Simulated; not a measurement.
**Single-point calculation, with input and output: MoTe₂**

System: MoTe₂ (P-6m2, 3 atoms in the cell).
Method: DFT, PBEsol, plane waves, PAW, no spin polarisation.

The structure derives from a Materials Project entry. Figures and captions count atoms from 1; the log counts them from 0 in places.

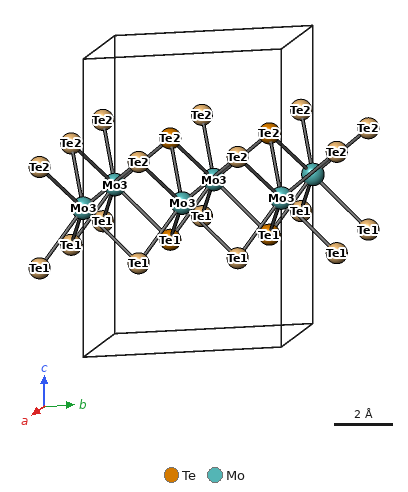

Fig. 1: The input geometry (ball-and-stick view of the 1 × 2 repeat of the cell, with the vacuum cut short, seen slightly off an axis; neighbours outside the cell are drawn fainter; atoms are numbered from 1 in the order of the input). Near neighbours in the crystal (not all of them lie inside the picture): Te has 3 Mo at 2.70 Å; Mo has 6 Te at 2.70 Å.

## Results in brief

- outcome: converged
- space group (tolerance 0.01 Å): P-6m2 (187)
- electrons treated: 46
- free energy: −18701.2765 eV
- Fermi energy: 2.816 eV
- gap on the k-point mesh: 1.20 eV
- pressure: 0.00 GPa
- largest force (length of the vector): under 0.001 eV/Å
- hardware: 1 thread of Intel Xeon (Emerald Rapids), 32 GiB of memory available, shared host
- wall time: 7.3 s
- peak memory: 0.52 GiB

Settings chosen away from the usual ones: scf.convergence.dr2_threshold set to 1e-08; basis.xc_grid set to 2. Warnings of the run: the SCF threshold is looser than advised for the printed stress.

## Input file
```yaml
crystal:
  lattice:
    - [3.4910750445, 0.0, 0.0]
    - [-1.7455375222, 3.023359675, 0.0]
    - [0.0, 0.0, 17.0006311357]
  atoms:
    - { symbol: Te, position: [0.3333333333, 0.6666666667, 0.8939231309] }
    - { symbol: Te, position: [0.3333333333, 0.6666666667, 0.1060768691] }
    - { symbol: Mo, position: [0.0, 0.0, 0.0] }
basis:
  ecutwfc: 420
  xc_grid: 2
kpoints:
  mp_grid: { grid: [12, 12, 2] }
hamiltonian:
  xc: pbesol
scf:
  occupations: { method: gaussian, width: 0.02 }
  convergence: { dr2_threshold: 1.0e-08 }
output:
  forces: true
  eigenvalues: true
  stress: true
```

Launch command:
```bash
dft run input.yaml --threads 1 --pin off --max-ram 2560MiB --backend cpu --events-out ev --progress --plain --runs-dir out
```

## The program's output
```
Warning: output.stress: scf.convergence.dr2_threshold = 1e-8 eV is looser than the 3e-10 eV advised for a printed stress (1e-10 eV for each atom of the cell: 3). What an SCF threshold leaves in a stress goes as its square root, and in the free energy as the threshold itself, and one threshold admits the most on a small cell: of the crystals measured, under no hybrid functional and no lock of the moments, on runs that ended without the residual-converged pass, on stresses that held no estimate of that error, the worst erred by over 100 MPa in a component at 1e-7 eV an atom and by under 5 at 1e-10. Set scf.convergence.dr2_threshold to 3e-10 eV or tighter. The threshold is an SCF's pass mark: one that does not reach it within its budget of iterations ends unconverged, or closes short of it on a stop that the run arms, and scf.convergence.dr2_threshold's page says what that costs each kind of run
Engine: dft, x86_64-unknown-linux-gnu
Pseudopotentials: kind: paw
Pseudopotential: Te, paw, valence charge 16, recommended cutoff 420 eV (normal), Te.paw
Pseudopotential: Mo, paw, valence charge 14, recommended cutoff 420 eV (normal), Mo.paw
Functional definition: PBEsol
  exchange = pbesol_x
  correlation = pbesol_c
Crystal: 3 atoms, lattice volume = 179.438 Å³
Basis set: ecut = 420 eV, 3483 PW (Γ), exchange–correlation on 48×48×240 points (8 copies of the dense FFT grid, shifted against one another)
Bands: 28, of which v1, the nominal top of the filled ones, is band 23 counted from 1 (22 counted from 0)
Symmetry: 12 space group operations
Space group: P-6m2 (ITA 187), of the structure as read, at distance tolerance 5.6e-5 Å
k-points: 38 of 288 (time reversal used)
Non-local potential: Te, projectors of the file, l = 0: 2, l = 1: 2, l = 2: 2, l = 3: 2
Non-local potential: Mo, projectors of the file, l = 0: 3, l = 1: 2, l = 2: 2, l = 3: 1
PAW form: soft (Blöchl's): semilocal exchange-correlation on the pseudo side does not see the compensation charge
PAW frozen core: Te, regenerated for the run's functional, and the local potential with it (the file was generated under x = pbe(κ = 0.804, μ = 0.2195149727645171), c = pbe(β = 0.06672455060314922))
PAW frozen core: Mo, regenerated for the run's functional, and the local potential with it (the file was generated under x = pbe(κ = 0.804, μ = 0.2195149727645171), c = pbe(β = 0.06672455060314922))
PAW one-centre angular grid: Te, 590 points (default); XC on 64 Gauss nodes
PAW one-centre angular grid: Mo, 590 points (default); XC on 64 Gauss nodes
Initial density: superposition of atomic densities (neutral atoms: chi_scale 0, normalization atom), corrected by the library's trained network
Initial wavefunctions: pseudopotential atomic-orbital guess
Functional: x = pbesol(κ = 0.804, μ = 0.12345679012345678), c = pbesol(β = 0.046)
SCF iter   1: F=—  HF=-18701.273812 eV  |F-HF|=—  |Δ(HF+E_count)|=         —  Δρ=3.71e-3  dr2=1.30e-2  ethr=1.77e-3  ⟨swp⟩=10.1  Hψ=5588  notcnv=0
preconditioner: auto → Resta (q_TF=auto, 2.175 Å⁻¹)  ε∞=3.5  [insulator: Δε(μ)=1.232 eV  Ē_g=7.390 eV  σ=0.020 eV  W_gap=1.00  n_scr=28 (ndim 8)  ℏωp=11.8 eV  f_vac=0.569  D(μ)=0.00/eV (n_scr^D=0)  ε∞_Penn≈3.5  vacuum switching on, ρ_ref=4.0e-3 e/Å³]
SCF iter   2: F=—  HF=-18701.274950 eV  |F-HF|=—  |Δ(HF+E_count)|=   1.14e-3  Δρ=1.89e-3  dr2=5.66e-3  ethr=2.83e-5  ⟨swp⟩=2.5  Hψ=1998  notcnv=0  defer=38
SCF iter   3: F=—  HF=-18701.276565 eV  |F-HF|=—  |Δ(HF+E_count)|=   1.62e-3  Δρ=1.18e-3  dr2=4.94e-3  ethr=1.23e-5  ⟨swp⟩=2.0  Hψ=1455  notcnv=0
automatic band count: iteration 3 solves 27 bands in place of 28: the levels show a gap, and the empty bands left out lie too high to hold charge; the band table lists the bands solved (type scf.n_extra_bands for more)
SCF iter   4: F=—  HF=-18701.276431 eV  |F-HF|=—  |Δ(HF+E_count)|=   1.34e-4  Δρ=1.99e-4  dr2=8.79e-5  ethr=1.07e-5  ⟨swp⟩=2.0  Hψ=1294  notcnv=0
SCF iter   5: F=—  HF=-18701.276488 eV  |F-HF|=—  |Δ(HF+E_count)|=   5.76e-5  Δρ=6.63e-5  dr2=1.83e-5  ethr=1.91e-7  ⟨swp⟩=3.0  Hψ=2181  notcnv=0
SCF iter   6: F=—  HF=-18701.276491 eV  |F-HF|=—  |Δ(HF+E_count)|=   2.89e-6  Δρ=2.05e-5  dr2=1.41e-6  ethr=3.98e-8  ⟨swp⟩=3.0  Hψ=1889  notcnv=0
SCF iter   7: F=—  HF=-18701.276518 eV  |F-HF|=—  |Δ(HF+E_count)|=   2.72e-5  Δρ=8.07e-6  dr2=1.74e-7  ethr=3.08e-9  ⟨swp⟩=3.0  Hψ=1972  notcnv=0
SCF iter   8: F=—  HF=-18701.276519 eV  |F-HF|=—  |Δ(HF+E_count)|=   5.04e-8  Δρ=2.72e-6  dr2=1.58e-8  ethr=3.78e-10  ⟨swp⟩=3.0  Hψ=2302  notcnv=0
SCF iter   9: F=-18701.276519 eV  HF=-18701.276519 eV  |F-HF|=2.66e-10  |Δ(HF+E_count)|=   7.57e-9  Δρ=5.43e-7  dr2=7.10e-10  ethr=2.17e-11  ⟨swp⟩=5.9  Hψ=4199  notcnv=0
SCF 1 converged in 9 iterations: F = -18701.276519 eV  dr2 = 7.10e-10
  greatest PAW one-centre occupation: 0.999 electrons in one spin orbital (limit 2), on the Mo atom at site 2 (counted from 0), in its partial waves of l = 0
SCF converged after 9 iterations
Free energy (F): -18701.276519 eV
Harris-Foulkes:  -18701.276519 eV  (|F-HF|=2.66e-10)
Internal energy: -18701.276519 eV  (E = F + TS)
E sigma→0 (E₀):  -18701.276519 eV
Fermi energy:    2.816258 eV
--- Per-component energies (eV) ---
  E_band       = -1033.605383
  E_kinetic    = 805.810898
  E_local      = -26561.825423  (includes V_loc(G=0)·N_el)
  E_nonlocal   = -469.561152
  E_hartree    = 13268.636367
  E_xc         = -430.152236
  E_vxc        = -438.129734  (∫ρ·V_xc dr)
  E_paw        = -12314.379016  (= ΣΔE_a)
  E_vpaw       = -907.169644  (= ΣTr[D̂ρ^β])
  E_aug_tail   = -0.000317  (compensation charges beyond the density's cutoff)
  E_ewald      = 6999.235431
  E_core_change = 0.958930  (= ΣΔE_core)
  E_smearing   = -0.000000  (= −TS)
  E_closure    = 0.000000  (closes the sum)
  Σ components = -18701.276519   (vs F -18701.276519, Δ=0.00e0)
--- Forces (eV/Å), atoms counted from 1 ---
  atom   1  Te     0.00000000    -0.00000000     0.00011307
  atom   2  Te     0.00000000     0.00000000    -0.00011307
  atom   3  Mo    -0.00000000    -0.00000000     0.00000000
  max |Σ_I F_I| component: 1.39e-17 eV/Å
--- Stress (GPa, compression-positive) ---
       -0.001701       0.000000       0.000000
       -0.000000      -0.001701       0.000000
        0.000000       0.000000      -0.000440
  P = ⅓ Tr σ = -0.0013 GPa (-0.013 kbar)
--- Band table (eV; the first three rows and the last of 38) ---
  k-point 0: bands = ["-58.3196", "-34.2283", "-34.2283", "-34.2160", "-34.2160", "-34.1555", "-34.1555", "-34.1438", "-34.1438", "-34.1318", "-34.1226", "-32.5294", "-32.3494", "-32.3494", "-10.5738", "-9.6100", "-2.8953", "0.3673", "0.5832", "0.5832", "1.3877", "1.3877", "1.6483", "5.4872", "5.4872", "5.7840", "5.7840"]
  k-point 1: bands = ["-58.3196", "-34.2283", "-34.2283", "-34.2160", "-34.2160", "-34.1555", "-34.1555", "-34.1438", "-34.1438", "-34.1318", "-34.1226", "-32.5294", "-32.3494", "-32.3494", "-10.5738", "-9.6100", "-2.8953", "0.3673", "0.5832", "0.5832", "1.3877", "1.3877", "1.6483", "5.4872", "5.4872", "5.7840", "5.7840"]
  k-point 2: bands = ["-58.3189", "-34.2276", "-34.2265", "-34.2173", "-34.2145", "-34.1561", "-34.1559", "-34.1460", "-34.1440", "-34.1311", "-34.1218", "-32.5241", "-32.3598", "-32.3513", "-10.4729", "-9.5397", "-2.7849", "0.1942", "0.3624", "0.6675", "1.2553", "1.4604", "1.6474", "5.0636", "5.1806", "5.5610", "5.5686"]
  k-point 37: bands = ["-58.3078", "-34.2341", "-34.2087", "-34.2028", "-34.2022", "-34.1775", "-34.1647", "-34.1503", "-34.1499", "-34.1241", "-34.1085", "-32.4757", "-32.4422", "-32.4288", "-8.1135", "-7.9282", "-2.4445", "-2.2791", "-1.7143", "-0.8363", "-0.7209", "0.4418", "2.2148", "3.4177", "4.0687", "4.8940", "6.4881"]
```

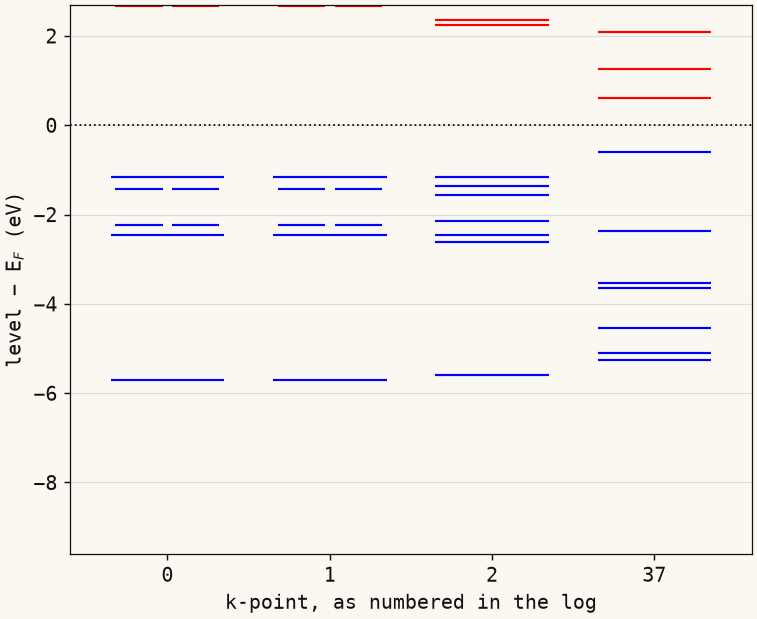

Fig. 2: Kohn–Sham levels near the Fermi level (dotted) at the few k-points that the log prints; levels within 0.02 eV of each other stand side by side. Among these points the highest filled and lowest empty levels are 1.20 eV apart, which is the gap on the mesh.
